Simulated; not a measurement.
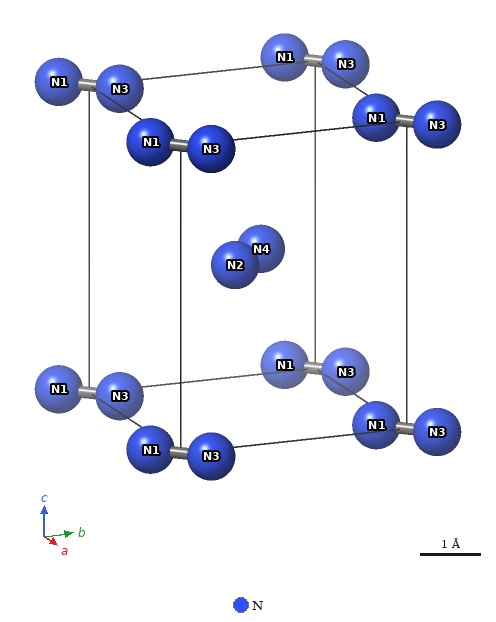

*The input geometry (ball-and-stick view of the cell of the calculation, seen slightly off an axis; atoms are numbered from 1 in the order of the input).*

Near neighbours in the crystal (not all of them lie inside the picture): N has 1 N at 1.11 Å.

## Single-point calculation, with input and output: N

The run: single-point calculation of N (P4₂/mnm, 4 atoms in the cell). Method and program: DFT PBEsol, scalar-relativistic, plane waves, PAW, no spin polarisation.

The structure derives from a Materials Project entry. Figures and captions count atoms from 1; the log counts them from 0 in places.

**The input**
```yaml
crystal:
  lattice:
    - [4.08406197, 0.0, 0.0]
    - [0.0, 4.08406197, 0.0]
    - [0.0, 0.0, 5.34591325]
  atoms:
    - { symbol: "N", position: [0.9042752, 0.9042752, 0.0] }
    - { symbol: "N", position: [0.5957248, 0.4042752, 0.5] }
    - { symbol: "N", position: [0.0957248, 0.0957248, 0.0] }
    - { symbol: "N", position: [0.4042752, 0.5957248, 0.5] }
basis:
  ecutwfc: 420
  fft_grid_basis: typed
kpoints:
  mp_grid: { grid: [8, 8, 6] }
hamiltonian:
  xc: pbesol
  pseudopotentials: { kind: paw }
scf:
  occupations: { method: gaussian, width: 0.05 }
  n_extra_bands: 6
output:
  forces: true
  stress: false
  eigenvalues: true
  bader: false
  write_density: false
  volumetric_format: npy
  band_densities:
    - { e_range: [-4.04, -3.43] }
    - { e_range: [3.43, 4.04] }
    - { e_range: [-4.47, -3.41] }
    - { e_range: [-5.47, -4.74] }
    - { e_range: [-7.22, -6.74] }
    - { e_range: [-21.61, -21.49] }
  dos:
    e_range: [-30, 8]
    de: 0.02
    method: { smearing: { sigma: 0.03, scheme: gaussian } }
    projected: { site_lists: { "N": ["N"] } }
checkpoint:
  read: start.run
  write: ck
  compress: false
  write_wavefunctions: false
  write_every: 100000
```

Launched with:
```bash
dft run input.yaml --threads 1 --pin off --max-ram 2560MiB --backend cpu --events-out ev --progress --plain --runs-dir out
```

**Output**
```
scf.n_extra_bands = 6 over 10 filled bands (N_el = 20.0): the run solves 16 bands
Engine: dft, aarch64-unknown-linux-gnu
Pseudopotentials: kind: paw
Pseudopotential: N, paw, valence charge 5, recommended cutoff 420 eV (normal), N.paw
Functional definition: PBEsol
  exchange = pbesol_x
  correlation = pbesol_c
Crystal: 4 atoms, lattice volume = 89.167 Å³
Basis set: ecut = 420 eV, 1753 PW (Γ), exchange–correlation on 60×60×72 points (8 copies of the dense FFT grid, shifted against one another)
Bands: 16, of which v1, the nominal top of the filled ones, is band 10 counted from 1 (9 counted from 0)
Symmetry: 16 space group operations
Space group: P42/mnm (ITA 136), of the structure as read, at distance tolerance 4.5e-5 Å
k-points: 60 of 384
Non-local potential: N, projectors of the file, l = 0: 2, l = 1: 2, l = 2: 1
PAW form: soft (Blöchl's): semilocal exchange-correlation on the pseudo side does not see the compensation charge
PAW frozen core: N, regenerated for the run's functional, and the local potential with it (the file was generated under x = pbe(κ = 0.804, μ = 0.2195149727645171), c = pbe(β = 0.06672455060314922))
PAW one-centre angular grid: N, 110 points (default); XC on 64 Gauss nodes
Initial density: read from a saved state, or passed on in memory by an earlier SCF of this step, an earlier step, the calling program or the single point that the run made first
Stability of the state it starts from, as read at its close in the unpolarized treatment: not read negative (Ritz values of 1 − χ₀K, real part plus size of imaginary part, from 0.91 to 1.7, by its mixing steps under the symmetry group of the SCF that read it)
Initial wavefunctions: pseudopotential atomic-orbital guess
Functional: x = pbesol(κ = 0.804, μ = 0.12345679012345678), c = pbesol(β = 0.046)
iter 1 solved again at ethr=3.04e-8 eV; its pass at ethr=3.10e-3 eV (dr2=6.09e-6 eV) is discarded
SCF iter   1: F=—  HF=-1513.899696 eV  |F-HF|=—  |Δ(HF+E_count)|=         —  Δρ=8.52e-7  dr2=2.27e-10  ethr=3.04e-8  ⟨swp⟩=3.0  Hψ=7709  notcnv=0
eigensolver tolerance schedule: the retry pair's looser diagonalisation over-reported the residual by 26816.23 of it (diagonalisation noise at 0.36 of the residual, at the tolerance the schedule requests for it); recorded, not acted on — ethr = c·dr2/N_el stays at c = 1.0e-1
preconditioner: auto → none  [insulator: Δε(μ)=6.878 eV  Ē_g=14.439 eV  σ=0.050 eV  W_gap=1.00  n_scr=14 (ndim 8)  ℏωp=17.6 eV  f_vac=0.245  D(μ)=0.00/eV (n_scr^D=0)  ε∞_Penn≈2.5]
SCF iter   2: F=-1513.899696 eV  HF=-1513.899696 eV  |F-HF|=6.96e-11  |Δ(HF+E_count)|=  9.22e-10  Δρ=3.27e-7  dr2=3.44e-11  ethr=1.14e-12  ⟨swp⟩=6.8  Hψ=3913  notcnv=0
SCF 1 converged in 2 iterations: F = -1513.899696 eV  dr2 = 3.44e-11
  greatest PAW one-centre occupation: 0.855 electrons in one spin orbital (limit 2), on the N atom at site 3 (counted from 0), in its partial waves of l = 0
SCF converged after 2 iterations
Free energy (F): -1513.899696 eV
Harris-Foulkes:  -1513.899696 eV  (|F-HF|=6.96e-11)
Internal energy: -1513.899696 eV  (E = F + TS)
E sigma→0 (E₀):  -1513.899696 eV
Fermi energy:    -2.015074 eV
--- Per-component energies (eV) ---
  E_band       = -209.874737
  E_kinetic    = 499.521133
  E_local      = -1475.979395  (includes V_loc(G=0)·N_el)
  E_nonlocal   = 192.353465
  E_hartree    = 469.786754
  E_xc         = -226.629810
  E_vxc        = -288.127279  (∫ρ·V_xc dr)
  E_paw        = -490.114743  (= ΣΔE_a)
  E_vpaw       = -77.216383  (= ΣTr[D̂ρ^β])
  E_aug_tail   = 0.000334  (compensation charges beyond the density's cutoff)
  E_ewald      = -482.949831
  E_core_change = 0.112395  (= ΣΔE_core)
  E_smearing   = -0.000000  (= −TS)
  E_closure    = 0.000000  (closes the sum)
  Σ components = -1513.899696   (vs F -1513.899696, Δ=0.00e0)
--- Forces (eV/Å), atoms counted from 1 ---
  atom   1  N      0.60869393     0.60869393     0.00000000
  atom   2  N     -0.60869393     0.60869393     0.00000000
  atom   3  N     -0.60869393    -0.60869393     0.00000000
  atom   4  N      0.60869393    -0.60869393     0.00000000
  max |Σ_I F_I| component: 1.11e-16 eV/Å
--- Band table (eV; the first three rows and the last of 60) ---
  k-point 0: bands = ["-23.5974", "-23.5319", "-8.7988", "-8.7988", "-7.4576", "-6.8837", "-6.8837", "-6.7884", "-6.4502", "-5.6541", "1.4236", "2.3001", "2.6693", "2.6693", "5.6885", "7.9230"]
  k-point 1: bands = ["-23.5930", "-23.5362", "-8.7964", "-8.7964", "-7.4420", "-6.9290", "-6.8870", "-6.8870", "-6.3009", "-5.6772", "1.4766", "2.2349", "2.6667", "2.6667", "5.7911", "7.6267"]
  k-point 2: bands = ["-23.5809", "-23.5481", "-8.7915", "-8.7915", "-7.3898", "-7.1291", "-6.8942", "-6.8942", "-6.0761", "-5.7519", "1.6249", "2.0618", "2.6611", "2.6611", "6.0876", "7.0925"]
  k-point 59: bands = ["-23.5392", "-23.5392", "-9.1779", "-9.1779", "-7.2873", "-7.2873", "-7.0768", "-7.0768", "-5.4540", "-5.4540", "2.2619", "2.2619", "3.2165", "3.2165", "7.4747", "7.4747"]
--- Band densities, each state counted as filled ---
  window                                       electrons  max residual (eV)  cut levels
  e_range: [-4.04, -3.43]                       3.848958             2.3e-6           0
  e_range: [3.43, 4.04]                         0.640625             1.4e-4           0
  e_range: [-4.47, -3.41]                       4.000000             2.3e-6           0
  e_range: [-5.47, -4.74]                       8.000000             2.2e-6           0
  e_range: [-7.22, -6.74]                       4.000000             2.3e-6           0
  e_range: [-21.61, -21.49]                     4.000000             2.3e-6           0
```

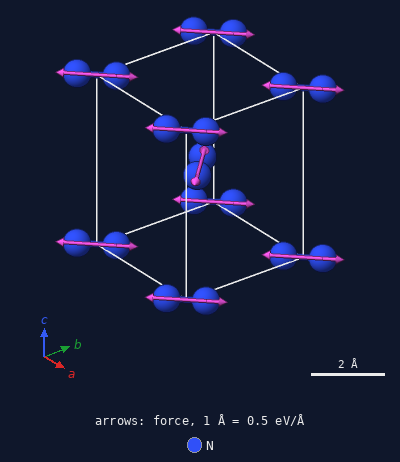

*Forces on the atoms as pink arrows (ball-and-stick view of the cell of the calculation, seen at an oblique angle; atoms are numbered from 1 in the order of the input).*

The largest act on all 4 N atoms (0.86 eV/Å). The geometry is not a stationary point of this energy.

**Results in brief**

```tsv
quantity	value
outcome	converged
space group (tolerance 0.01 Å)	P4₂/mnm (136)
electrons treated	20
free energy	−1513.8997 eV
Fermi energy	−2.015 eV
gap on the k-point mesh	6.88 eV
largest force (length of the vector)	0.861 eV/Å
hardware	1 thread of Arm Neoverse N1, 98 GiB of memory available, shared host
wall time	7.4 s
peak memory	0.34 GiB
```
